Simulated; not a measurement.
# MgCu2O3: one candidate structure

Aim: relax MgCu2O3 from this start, structure listed in a database for this formula (P4/mmm, No. 123), and see where it ends.

Computed with an electronic-structure code (DFT PBE, scalar-relativistic, plane waves, PAW, unless a step's input says otherwise).

### 1 The starting structure

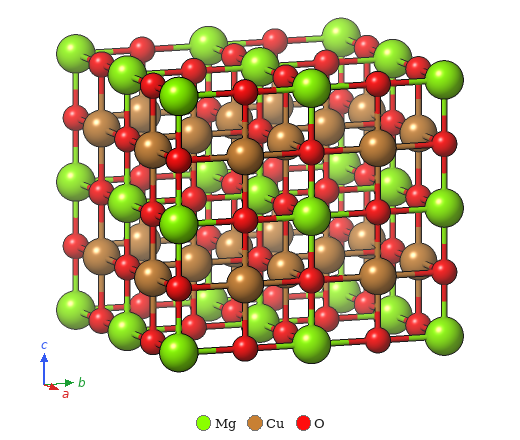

Start, viewed slightly off an axis; magnesium green, copper orange, oxygen red. 2×2×2 cells are drawn. Atoms on the faces are drawn again on the opposite ones.

Structure file:

```cif
data_structure
_symmetry_space_group_name_H-M 'P 1'
_symmetry_Int_Tables_number 1
_cell_length_a 4.2265
_cell_length_b 4.2265
_cell_length_c 3.8544
_cell_angle_alpha 90.000
_cell_angle_beta 90.000
_cell_angle_gamma 90.000
_cell_volume 68.85
loop_
_atom_site_label
_atom_site_type_symbol
_atom_site_fract_x
_atom_site_fract_y
_atom_site_fract_z
_atom_site_occupancy
Mg1 Mg 0.00000 0.00000 0.00000 1
Cu1 Cu 0.00000 0.50000 0.50000 1
Cu2 Cu 0.50000 0.00000 0.50000 1
O1 O 0.00000 0.50000 0.00000 1
O2 O 0.50000 0.00000 0.00000 1
O3 O 0.00000 0.00000 0.50000 1
```

### 2 Quick check of gap, pressure and forces

Input file input.yaml:

```yaml
crystal:
  lattice:
    - [4.226549, 0.0, 0.0]
    - [0.0, 4.226549, 0.0]
    - [0.0, 0.0, 3.85437]
  atoms:
    - { symbol: Mg, position: [0.0, 0.0, 0.0] }
    - { symbol: Cu, position: [0.0, 0.5, 0.5], spin: 1.0 }
    - { symbol: Cu, position: [0.5, 0.0, 0.5], spin: 1.0 }
    - { symbol: O, position: [0.0, 0.5, 0.0] }
    - { symbol: O, position: [0.5, 0.0, 0.0] }
    - { symbol: O, position: [0.0, 0.0, 0.5] }
basis:
  ecutwfc: 420
kpoints:
  mp_grid: { grid: [4, 4, 6] }
hamiltonian:
  xc: pbe
scf:
  occupations: { method: gaussian, width: 0.1 }
  lower_state_search: "off"
output:
  forces: true
  stress: true
  eigenvalues: true
  populations: true
magnetization:
  spin_polarized: true
```

Launch:

```
$ dft run input.yaml --threads 1 --pin off --max-ram 2560MiB --backend cpu --events-out ev --progress --plain --runs-dir out
```

The log of the run, shortened:

```text
Warning: RAYON_NUM_THREADS=1 ignored (pool sized by the plan → 1); use --threads N
[...]
Pseudopotentials: kind: paw
Pseudopotential: Mg, paw, valence charge 10, recommended cutoff 420 eV (normal), Mg.paw
Pseudopotential: Cu, paw, valence charge 19, recommended cutoff 420 eV (normal), Cu.paw
Pseudopotential: O, paw, valence charge 6, recommended cutoff 420 eV (normal), O.paw
Functional definition: PBE
[...]
Crystal: 6 atoms, lattice volume = 68.853 Å³
Basis set: ecut = 420 eV, 1329 PW (Γ), exchange–correlation on 60×60×54 points (8 copies of the dense FFT grid, shifted against one another)
Bands: 41, of which v1, the nominal top of the filled ones, is band 33 counted from 1 (32 counted from 0)
Symmetry: 16 space group operations
Space group: P4/mmm (ITA 123), of the structure as read, at distance tolerance 4.1e-5 Å
Magnetic group: BNS 123.339 (UNI 999), of the structure as read, at distance tolerance 4.1e-5 Å
k-points: 24 of 96
[...]
Starting moments: Σ|m| = 2 μB on 2 of 6 sites
[...]
SCF iter   1: F=—  HF=-16874.994849 eV  |F-HF|=—  |Δ(HF+E_count)|=         —  Δρ=6.70e-2 (↑6.40e-2 ↓6.70e-2)  dr2=1.17e0  dr2_m=2.17e0  M=0.770 μB ∫|m|=0.817 μB  β_m=0.30  ethr=1.77e-3  ⟨swp⟩=1.4  Hψ=9417  notcnv=0
[...]
spin=Collinear: Kerker preconditioning applied to the charge; magnetization (m = ρ↑ − ρ↓) channel mixes plain (no charge-response kernel on spin).
[...]
SCF converged after 24 iterations
Magnetization: 0.4769 μB (33.2385 up, 32.7615 down)
Absolute magnetization: 0.5027 μB (∫|ρ↑−ρ↓|, with the PAW one-centre terms)
Spin contamination: 0.0011 ħ² per cell (⟨S²⟩ above its minimum at these occupations)
Per-site moments (μB) at R_I (Å): [(-0.0007016461271995687, 0.7949638125), (0.10567988398544573, 0.7949638125), (0.10567988398544582, 0.7949638125), (0.10094693747796271, 0.7949638125), (0.10094693747796304, 0.7949638125), (0.0424836427269054, 0.7949638125)]
Free energy (F): -16875.277903 eV
[...]
E sigma→0 (E₀):  -16875.268369 eV
Entropy (-TS):   -0.019069 eV (-3.178 meV/atom)
Fermi energy:    8.454717 eV
[...]
--- Forces (eV/Å), atoms counted from 1 ---
  atom   1  Mg    -0.00000000     0.00000000     0.00000000
  atom   2  Cu     0.00000000     0.00000000     0.00000000
  atom   3  Cu     0.00000000     0.00000000     0.00000000
  atom   4  O      0.00000000    -0.00000000     0.00000000
  atom   5  O     -0.00000000     0.00000000     0.00000000
  atom   6  O      0.00000000     0.00000000     0.00000000
[...]
--- Stress (GPa, compression-positive) ---
        0.574764       0.000000       0.000000
        0.000000       0.574764       0.000000
        0.000000       0.000000       0.824705
  P = ⅓ Tr σ = 0.6581 GPa (6.581 kbar)
--- Band table (eV; the first three rows and the last of 48) ---
[...]
--- Löwdin populations: 6 sites ---
  site symbol       q [e]    m [muB]
     0     Mg      8.4181    -0.0021
     1     Cu     18.0396     0.0921
     2     Cu     18.0396     0.0921
     3      O      7.0384     0.1230
     4      O      7.0384     0.1230
     5      O      7.0589     0.0530
  spilling = 0.005562 (of n_electrons = 66.000000)
```

Wall time 20 s (1 thread of Arm Neoverse V1, shared host); peak memory 0.4 GiB.

By site:

| atom | moment in the atom's sphere (μB) | Löwdin electrons |
| --- | --- | --- |
| Mg1 | 0.00 | 8.42 |
| Cu2 | 0.11 | 18.04 |
| Cu3 | 0.11 | 18.04 |
| O4 | 0.10 | 7.04 |
| O5 | 0.10 | 7.04 |
| O6 | 0.04 | 7.06 |

The Löwdin counts miss 0.37 of the 66 electrons, which the atomic orbitals do not span, so they are no charges.

From the probe: pressure 0.7 GPa, largest force 0.00 eV/Å, gap on this mesh none (metal). By this gap the next run takes a mesh of 10×10×10.

[end of part 1 of 2]
